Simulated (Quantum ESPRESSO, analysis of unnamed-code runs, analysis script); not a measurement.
# V_O in Li2O (Fm-3m): levels at two cutoffs (Quantum ESPRESSO)

Aim: the levels and formation energies of V_O in Li2O (Fm-3m), first at a low plane-wave cutoff, which gives cheap structures, then at a higher one. The model is a cell of 81 host atoms with 1 O taken out.

Main program and level: Quantum ESPRESSO 7.5; two cutoffs on one cell.

### Step 1. Starting point

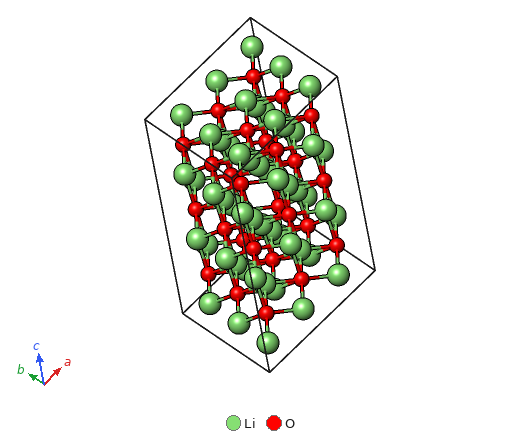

The starting structure, seen slightly off an axis (lithium green, oxygen red).

The cell holds 80 atoms: 54 Li and 26 O. Its edges and angles: a = 9.617 Å, b = 9.617 Å, c = 9.617 Å, α = 60.0°, β = 60.0°, γ = 60.0°. It derives from Li2O (space group Fm-3m). Nearest the centre at fractional (0.667, 0.333, 0.667): Li31 at 1.96 Å, Li58 at 1.96 Å, Li71 at 1.96 Å, Li34 at 1.96 Å, Li62 at 1.96 Å, Li44 at 1.96 Å, Li68 at 1.96 Å, Li40 at 1.96 Å.

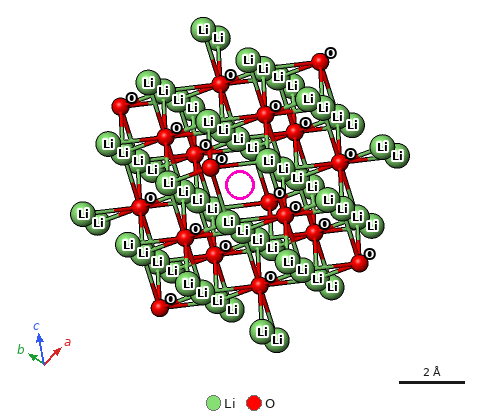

The atoms within 5 Å of the centre. A ring marks the centre wherever it is empty.

As a file:

```xyz
80
Lattice="0.0000 6.8004 6.8004 6.8004 0.0000 6.8004 6.8004 6.8004 0.0000" Properties=species:S:1:pos:R:3 pbc="T T T"
Li    3.4002    3.4002    3.4002
Li    1.1334    1.1334    1.1334
O     0.0000    0.0000    0.0000
Li    5.6670    5.6670    3.4002
Li    3.4002    3.4002    1.1334
O     2.2668    2.2668    0.0000
Li    7.9338    7.9338    3.4002
Li    5.6670    5.6670    1.1334
O     4.5336    4.5336    0.0000
Li    5.6670    3.4002    5.6670
Li    3.4002    1.1334    3.4002
O     2.2668    0.0000    2.2668
Li    7.9338    5.6670    5.6670
Li    5.6670    3.4002    3.4002
O     4.5336    2.2668    2.2668
Li   10.2006    7.9338    5.6670
Li    7.9338    5.6670    3.4002
O     6.8004    4.5336    2.2668
Li    7.9338    3.4002    7.9338
Li    5.6670    1.1334    5.6670
O     4.5336    0.0000    4.5336
Li   10.2006    5.6670    7.9338
Li    7.9338    3.4002    5.6670
O     6.8004    2.2668    4.5336
Li   12.4674    7.9338    7.9338
Li   10.2006    5.6670    5.6670
O     9.0672    4.5336    4.5336
Li    3.4002    5.6670    5.6670
Li    1.1334    3.4002    3.4002
O     0.0000    2.2668    2.2668
Li    5.6670    7.9338    5.6670
Li    3.4002    5.6670    3.4002
O     2.2668    4.5336    2.2668
Li    7.9338   10.2006    5.6670
Li    5.6670    7.9338    3.4002
O     4.5336    6.8004    2.2668
Li    5.6670    5.6670    7.9338
Li    3.4002    3.4002    5.6670
O     2.2668    2.2668    4.5336
Li    7.9338    7.9338    7.9338
Li    5.6670    5.6670    5.6670
O     4.5336    4.5336    4.5336
Li   10.2006   10.2006    7.9338
Li    7.9338    7.9338    5.6670
O     6.8004    6.8004    4.5336
Li    7.9338    5.6670   10.2006
Li    5.6670    3.4002    7.9338
O     4.5336    2.2668    6.8004
Li   10.2006    7.9338   10.2006
Li    7.9338    5.6670    7.9338
O     6.8004    4.5336    6.8004
Li   12.4674   10.2006   10.2006
Li   10.2006    7.9338    7.9338
O     9.0672    6.8004    6.8004
Li    3.4002    7.9338    7.9338
Li    1.1334    5.6670    5.6670
O     0.0000    4.5336    4.5336
Li    5.6670   10.2006    7.9338
Li    3.4002    7.9338    5.6670
O     2.2668    6.8004    4.5336
Li    7.9338   12.4674    7.9338
Li    5.6670   10.2006    5.6670
O     4.5336    9.0672    4.5336
Li    5.6670    7.9338   10.2006
Li    3.4002    5.6670    7.9338
O     2.2668    4.5336    6.8004
Li    7.9338   10.2006   10.2006
Li    5.6670    7.9338    7.9338
O     4.5336    6.8004    6.8004
Li   10.2006   12.4674   10.2006
Li    7.9338   10.2006    7.9338
Li    7.9338    7.9338   12.4674
Li    5.6670    5.6670   10.2006
O     4.5336    4.5336    9.0672
Li   10.2006   10.2006   12.4674
Li    7.9338    7.9338   10.2006
O     6.8004    6.8004    9.0672
Li   12.4674   12.4674   12.4674
Li   10.2006   10.2006   10.2006
O     9.0672    9.0672    9.0672
```

Known beforehand: the electronic dielectric constant, 2.94, and the static one, 7.43, from a response run on this crystal (DFPT, PBEsol, ph.x of Quantum ESPRESSO) at that run's own cell.

The relaxed host is scaled by −1.1 % along all axes; the dielectric constants are those of the unstrained host.

The cell's shortest repeat is 9.6 Å.

### Step 2. The charge states at 27 Ry

Each charge needs its own total energy at its own relaxed structure. The first state starts from small random displacements of the atoms near the defect, and the others from the structure of a charge already relaxed. A uniform background keeps charged cells neutral.

Method: Quantum ESPRESSO plane-wave DFT, PBEsol, GBRV 1.5 PBEsol potentials. One state in full; the table below says how the others differ.

pw.in reads:

```
&CONTROL
  calculation = 'relax'
  prefix = 'pwscf'
  outdir = './tmp'
  pseudo_dir = './pseudo'
  tprnfor = .true.
  disk_io = 'low'
  nstep = 70
  forc_conv_thr = 0.0019
  etot_conv_thr = 0.0001
/
&SYSTEM
  ibrav = 0
  nat = 80
  ntyp = 2
  ecutwfc = 27
  ecutrho = 216
  nbnd = 162
  occupations = 'fixed'
  tot_charge = 2
  nosym = .true.
/
&ELECTRONS
  conv_thr = 8d-08
  electron_maxstep = 100
  mixing_beta = 0.5
/
&IONS
  ion_dynamics = 'bfgs'
/
ATOMIC_SPECIES
Li     6.9400 li_pbesol_v1.4.uspp.F.UPF
O     15.9990 o_pbesol_v1.2.uspp.F.UPF
CELL_PARAMETERS angstrom
   0.0000000000    6.8004237708    6.8004237708
   6.8004237708    0.0000000000    6.8004237708
   6.8004237708    6.8004237708    0.0000000000
ATOMIC_POSITIONS crystal
Li     0.2500000000    0.2500000000    0.2500000000
Li     0.0833333333    0.0833333333    0.0833333333
[... 28 atom lines left out ...]
Li     0.5894301911    0.2487424655    0.5795726995
[... 2 atom lines left out ...]
Li     0.5809810530    0.2559052691    0.9168061205
[... 5 atom lines left out ...]
Li     0.5881509813    0.5809015803    0.5788170138
[... 3 atom lines left out ...]
Li     0.4142086272    0.4123918189    0.7552475123
O      0.3384922145    0.3325197102    0.6674387222
[... 11 atom lines left out ...]
O      0.6685797721    0.0044367266   -0.0054721216
Li     0.9192308490    0.2501765203    0.5866372248
[... 3 atom lines left out ...]
Li     0.7524176569    0.0865356292    0.7438608114
[... 5 atom lines left out ...]
Li     0.7516711652    0.4157911216    0.4212780047
O      0.6658517470    0.3381560619    0.3346539540
[... 1 atom line left out ...]
Li     0.7514687824    0.4208938213    0.7501362397
[... 5 atom lines left out ...]
O      0.6691066923    0.6642868279    0.3379097482
[... 2 atom lines left out ...]
O      0.6665810265    0.6653297323    0.6724401876
K_POINTS crystal
1
0.25 0.25 0.25 1.0
```

pp_potential.in reads:

```
&INPUTPP
  prefix = 'pwscf'
  outdir = './tmp'
  filplot = 'potential.dat'
  plot_num = 11
/
&PLOT
  nfile = 1
  filepp(1) = 'potential.dat'
  iflag = 3
  output_format = 6
  fileout = 'potential.cube'
/
```

Command:

```sh
$ OMP_NUM_THREADS=1 mpirun -n 4 pw.x -in pw.in > pw.out
$ OMP_NUM_THREADS=1 mpirun -n 4 pp.x -in pp_potential.in > pp_potential.out
```

The program printed:

```text
[shortened: banners, details of potentials and solvers, and blank lines are left out]
     one sub-group per band group will be used
     scalapack distributed-memory algorithm (size of sub-group:  2*  2 procs)
     bravais-lattice index     =            0
     lattice parameter (alat)  =      18.1740  a.u.
     unit-cell volume          =    4244.5781 (a.u.)^3
     number of atoms/cell      =           80
     number of atomic types    =            2
     number of electrons       =       316.00
     number of Kohn-Sham states=          162
     kinetic-energy cutoff     =      27.0000  Ry
     charge density cutoff     =     216.0000  Ry
     scf convergence threshold =      8.0E-08
     mixing beta               =       0.5000
     number of iterations used =            8  plain     mixing
     energy convergence thresh.=      1.0E-04
     force convergence thresh. =      1.9E-03
     Exchange-correlation= SLA  PW   PSX  PSC
                           (   1   4  10   8   0   0   0)
[...]
total energy              =   -1620.58784748 Ry
     estimated scf accuracy    <          2.7E-09 Ry
     iteration #  8     ecut=    27.00 Ry     beta= 0.50
[...]
k = 0.1768 0.1768 0.1768 ( 10027 PWs)   bands (ev):
   -39.4033 -39.3847 -39.3786 -39.3722 -39.3614 -39.3547 -39.3498 -39.3344
[...]
highest occupied, lowest unoccupied level (ev):     2.9676    5.5497
!    total energy              =   -1620.58784748 Ry
     estimated scf accuracy    <          2.2E-10 Ry
[...]
convergence has been achieved in   8 iterations
     Forces acting on atoms (cartesian axes, Ry/au):
     atom    1 type  1   force =     0.00022225   -0.00050445    0.00005937
[...]
Total force =     0.006126     Total SCF correction =     0.000016
[...]
bfgs converged in  12 scf cycles and  11 bfgs steps
[...]
End of BFGS Geometry Optimization
     Final energy             =   -1620.5878474769 Ry
[...]
ATOMIC_POSITIONS (crystal)
Li               0.2511282630        0.2487477193        0.2508327019
[...]
JOB DONE.
```

It took 5.5 min on 4 MPI ranks of Arm Neoverse V2, shared host; peak memory 1 GiB; 22 min of CPU time.

The runs, on 4 MPI ranks of Arm Neoverse V2, shared host:

| charge | moment held (μB) | k-points | occupations | outcome | force calls | largest force component (eV/Å) | time |
| --- | --- | --- | --- | --- | --- | --- | --- |
| +2 | no spin | one point at (¼, ¼, ¼) | fixed | converged | 12 | 0.033 | 5.5 min |
| 0 | no spin | one point at (¼, ¼, ¼) | fixed | converged | 12 | 0.021 | 4.8 min |
| +1 | 1 | one point at (¼, ¼, ¼) | fixed | converged | 9 | 0.025 | 7.9 min |

### Step 3. The charge states at 40 Ry

Each charge needs its own total energy at its own relaxed structure. These runs start from structures relaxed at a lower cutoff in the same cell. A uniform background keeps charged cells neutral.

Method: Quantum ESPRESSO plane-wave DFT, PBEsol, GBRV 1.5 PBEsol potentials. One state in full; the table below says how the others differ.

pw.in reads:

```
&CONTROL
  calculation = 'relax'
  prefix = 'pwscf'
  outdir = './tmp'
  pseudo_dir = './pseudo'
  tprnfor = .true.
  disk_io = 'low'
  nstep = 70
  forc_conv_thr = 0.00097
  etot_conv_thr = 0.0001
/
&SYSTEM
  ibrav = 0
  nat = 80
  ntyp = 2
  ecutwfc = 40
  ecutrho = 324
  nbnd = 162
  occupations = 'fixed'
  tot_charge = 2
  nosym = .true.
/
&ELECTRONS
  conv_thr = 8d-08
  electron_maxstep = 100
  mixing_beta = 0.5
/
&IONS
  ion_dynamics = 'bfgs'
/
ATOMIC_SPECIES
Li     6.9400 li_pbesol_v1.4.uspp.F.UPF
O     15.9990 o_pbesol_v1.2.uspp.F.UPF
CELL_PARAMETERS angstrom
   0.0000000000    6.8004237708    6.8004237708
   6.8004237708    0.0000000000    6.8004237708
   6.8004237708    6.8004237708    0.0000000000
ATOMIC_POSITIONS crystal
Li     0.2511282630    0.2487477193    0.2508327019
Li     0.0846380927    0.0799935562    0.0846415491
[... 28 atom lines left out ...]
Li     0.5707138644    0.2367800383    0.5702690605
[... 2 atom lines left out ...]
Li     0.5705322470    0.2380347984    0.9547682394
[... 5 atom lines left out ...]
Li     0.5710664325    0.6210844039    0.5705436846
[... 3 atom lines left out ...]
Li     0.3782045634    0.4291380535    0.7633824633
O      0.3357681671    0.3329903736    0.6667438395
[... 8 atom lines left out ...]
O      0.3357348614    0.6642590944    0.6667916942
[... 2 atom lines left out ...]
O      0.6670516323    0.0026226536   -0.0025152554
Li     0.9566606853    0.2367292939    0.5704478238
[... 3 atom lines left out ...]
Li     0.7635084960    0.0455141617    0.7621393163
[... 5 atom lines left out ...]
Li     0.7636827178    0.4293382826    0.3785077547
O      0.6670563924    0.3332441694    0.3356081052
[... 1 atom line left out ...]
Li     0.7637998276    0.4302697198    0.7634565293
[... 8 atom lines left out ...]
O      0.6672041699    0.6646268348    0.6668467773
K_POINTS crystal
1
0.25 0.25 0.25 1.0
```

pp_potential.in is that of step 2.

The program printed:

```text
[shortened: banners, details of potentials and solvers, and blank lines are left out]
[banner, memory and clock lines left out]
     one sub-group per band group will be used
     bravais-lattice index     =            0
     lattice parameter (alat)  =      18.1740  a.u.
     unit-cell volume          =    4244.5781 (a.u.)^3
     number of atoms/cell      =           80
     number of atomic types    =            2
     number of electrons       =       316.00
     number of Kohn-Sham states=          162
     kinetic-energy cutoff     =      40.0000  Ry
     charge density cutoff     =     324.0000  Ry
     scf convergence threshold =      8.0E-08
     mixing beta               =       0.5000
     number of iterations used =            8  plain     mixing
     energy convergence thresh.=      1.0E-04
     force convergence thresh. =      9.7E-04
     Exchange-correlation= SLA  PW   PSX  PSC
                           (   1   4  10   8   0   0   0)
     nstep                     =           70
[...]
iteration #  2     ecut=    40.00 Ry     beta= 0.50
     total energy              =   -1621.48019650 Ry
     estimated scf accuracy    <       0.00000015 Ry
     iteration #  3     ecut=    40.00 Ry     beta= 0.50
[...]
k = 0.1768 0.1768 0.1768 ( 18141 PWs)   bands (ev):
   -39.3991 -39.3787 -39.3730 -39.3676 -39.3548 -39.3485 -39.3444 -39.3267
[...]
highest occupied, lowest unoccupied level (ev):     2.9424    5.5493
!    total energy              =   -1621.48019655 Ry
     estimated scf accuracy    <       0.00000001 Ry
[...]
convergence has been achieved in   3 iterations
     Forces acting on atoms (cartesian axes, Ry/au):
     atom    1 type  1   force =     0.00018673   -0.00040953    0.00005506
[...]
Total force =     0.004746     Total SCF correction =     0.000174
[...]
bfgs converged in   2 scf cycles and   1 bfgs steps
[...]
End of BFGS Geometry Optimization
     Final energy             =   -1621.4801965492 Ry
[...]
ATOMIC_POSITIONS (crystal)
Li               0.2511021700        0.2487772374        0.2508192626
```

Wall time 93 s (4 MPI ranks); peak memory 1.5 GiB.

The runs, on 4 MPI ranks of Arm Neoverse V2, shared host:

| charge | moment held (μB) | k-points | occupations | outcome | force calls | largest force component (eV/Å) | time |
| --- | --- | --- | --- | --- | --- | --- | --- |
| +2 | no spin | one point at (¼, ¼, ¼) | fixed | converged | 2 | 0.022 | 93 s |
| 0 | no spin | one point at (¼, ¼, ¼) | fixed | converged | 2 | 0.023 | 93 s |
| +1 | 1 | one point at (¼, ¼, ¼) | fixed | converged | 2 | 0.021 | 3.7 min |

### Step 4. Corrections

A charged cell interacts with its periodic copies and the background. The energy of a point charge, screened by the host's static dielectric constant, removes the leading part. The potential at far atoms (Gaussian weight of 0.7 Å), less the host's and less the model's, gives a shift, which enters times the charge. Each cutoff has its own host run, band edges and elemental references.

The cutoff of 27 Ry, by state, in eV:

| charge | moment (μB) | energy over the host, electrons at the valence top | point-charge term | shift at far sites | its spread | correction |
| --- | --- | --- | --- | --- | --- | --- |
| +2 | 0 | 438.286 | 1.307 | -0.202 | 0.069 | 0.904 |
| 0 | 0 | 442.769 | 0.000 | -0.147 | 0.022 | 0.000 |
| +1 | 1 | 440.124 | 0.327 | -0.152 | 0.037 | 0.175 |

The cutoff of 40 Ry, by state, in eV:

| charge | moment (μB) | energy over the host, electrons at the valence top | point-charge term | shift at far sites | its spread | correction |
| --- | --- | --- | --- | --- | --- | --- |
| +2 | 0 | 438.560 | 1.307 | -0.202 | 0.070 | 0.904 |
| 0 | 0 | 443.149 | 0.000 | -0.147 | 0.022 | 0.000 |
| +1 | 1 | 440.453 | 0.327 | -0.154 | 0.038 | 0.173 |

### Step 5. Side by side

Gap and levels in eV, each from its own valence top; in brackets without the correction:

| cutoff | gap | (+2/+1) | (+1/0) |
| --- | --- | --- | --- |
| 27 Ry | 4.904 | 1.109 (1.838) | 2.470 (2.645) |
| 40 Ry | 4.949 | 1.161 (1.892) | 2.523 (2.696) |

Formation energies in eV, Fermi level at the valence top, the exchanged atoms taken from or given to their elements:

| charge | 27 Ry | 40 Ry | difference |
| --- | --- | --- | --- |
| +2 | 3.133 | 3.015 | -0.118 |
| +1 | 4.241 | 4.176 | -0.065 |
| 0 | 6.712 | 6.699 | -0.013 |

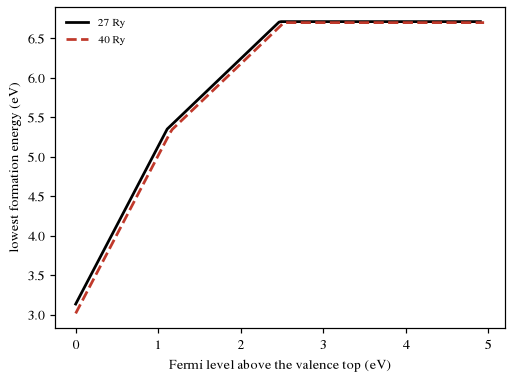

Lowest formation energy against the Fermi level, by cutoff.

### Step 6. Outcome

| Item | Value |
| --- | --- |
| difference in the gap | 0.045 eV |
| largest difference in a level | 0.053 eV |
| largest difference in a formation energy | 0.118 eV |

The corrected levels differ by at most 0.053 eV, at (+1/0), the gaps by 0.045 eV and the formation energies by 0.118 eV. The cutoff of 27 Ry gives (+2/+1) at 1.11 and (+1/0) at 2.47 eV above the valence top, in a gap of 4.90 eV (charges 0 to +2 were run). The cutoff of 40 Ry gives (+2/+1) at 1.16 and (+1/0) at 2.52 eV above the valence top, in a gap of 4.95 eV (charges 0 to +2 were run). From the first structures the second relaxations gained under 0.001 eV. The remarks that follow take the numbers of the cutoff of 40 Ry. The cell is strained by -1.05 % along each axis, and the dielectric constants are those of the unstrained crystal. The potential shift scatters over the far sites; times the charge that is up to 0.14 eV, a measure of how far the corrections hold. Under Li-rich conditions the lowest formation energy of the charges run is negative for Fermi levels from 0.00 to 1.46 eV. The elemental reference is the O2 molecule, taken at 0 K, with no correction of the binding and no zero-point energy. Core time for the states listed: 73 min with the cutoff of 27 Ry, the first from displaced ideal sites and the others chained to it, 27 min with the cutoff of 40 Ry from relaxed ones, on shared hosts. Two cutoffs alone don't show that the higher one is converged. Limits: one k-point off the zone centre stands for the whole zone; PBEsol makes the gap too small and tends to spread out bound carriers.

[Logs are printed without paths, hosts, clocks, repeated set-up lines and the standing remarks that a program may print on its own settings, such as how far it seeks lower states.]

[Hosts, paths, dates, database ids (printed as entryN), source tags and the programs' standing remarks are cut or masked in the printed files.]

[Where a table of states has a column of steps, it counts the stored structures, which are thinned; the runs took as many ionic steps or more.]

[For some hosts the program warned that the k-mesh of the response run may be too coarse for force constants and the static dielectric constant; such warnings are not shown here.]
